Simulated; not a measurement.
Consider SiSn2O2 (slab).

```yaml
crystal:
  lattice:
    - [3.82015, 0.00030, 0.00000]
    - [-0.00030, 3.82015, 0.00000]
    - [0.00000, 0.00000, 17.86304]
  atoms:
    - { symbol: Sn, position: [0.99995, 0.99995, 0.22393] }
    - { symbol: O, position: [0.99995, 0.49995, 0.29007] }
    - { symbol: O, position: [0.49995, 0.99995, 0.29007] }
    - { symbol: Sn, position: [0.49995, 0.49995, 0.35621] }
    - { symbol: Si, position: [0.49995, 0.62495, 0.49796] }
```

A point of a scan over the structure, not its minimum; PAW files of the earlier set (soft_1); the program warned that a starting moment wasn't kept; spin-polarised, but the moments vanished.

Computed with DFT PBE+D3(BJ), scalar-relativistic, plane waves, PAW.

### What can the converged valence pseudo-density and electron localisation function tell about the bonding?

Sn–O (2.25 Å): ρ at the midpoint is about 0.45 e/Å³; the ELF peaks at about 0.85 in the valence shell of O, 0.6 Å from its nucleus, and is about 0.25 at the midpoint: no shared electron pair shows on this line.
Si–Sn (2.58 Å): ρ at the midpoint is about 0.43 e/Å³; the ELF peaks at about 0.75 in the valence shell of Si, 1.0 Å from its nucleus, and is about 0.65 at the midpoint.

### Metal or insulator at this level of theory?

It is metallic or semimetallic at this level of theory: no gap opens.

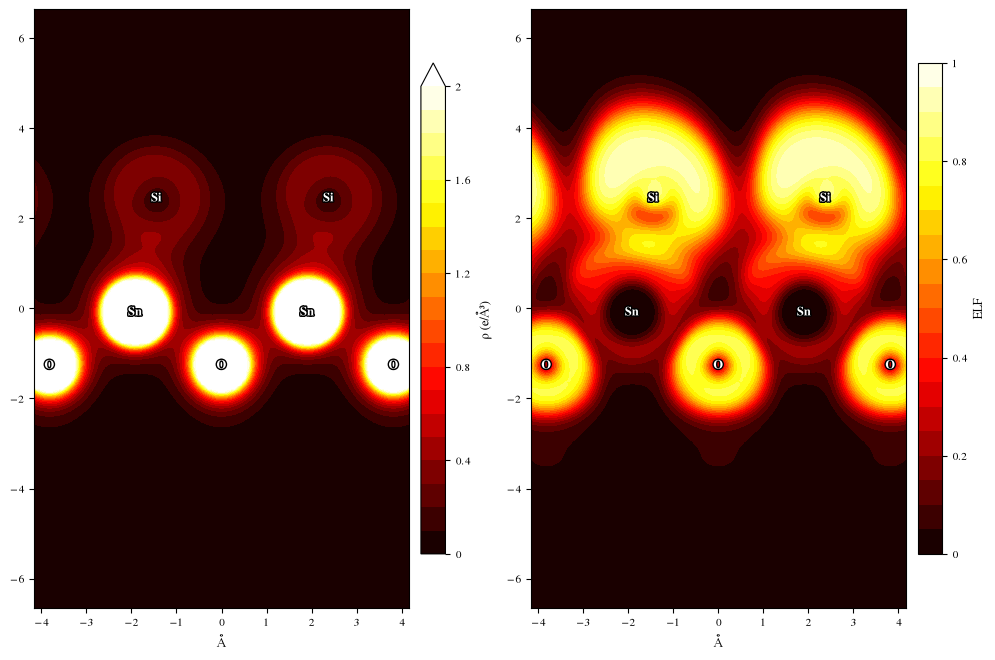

Computed valence pseudo-density and electron localisation function on the (100) plane of the calculation cell, a cut from vacuum to vacuum, in this order. 

In a PAW calculation such maps are meaningful between the atoms, not at the nuclei.

Run time: the PBE+D3(BJ) relaxation behind this (5 atoms in its input) took 81 s of wall time on one thread of Intel Xeon Platinum 8488C (Sapphire Rapids), with a peak memory of 0.58 GiB. Launch command: `dft run input.yaml --threads 1 --pin off --max-ram 3072MiB --backend cpu --events-out ev --progress --plain --runs-dir out`. The host was shared, so the time is rough. The program was a development build.
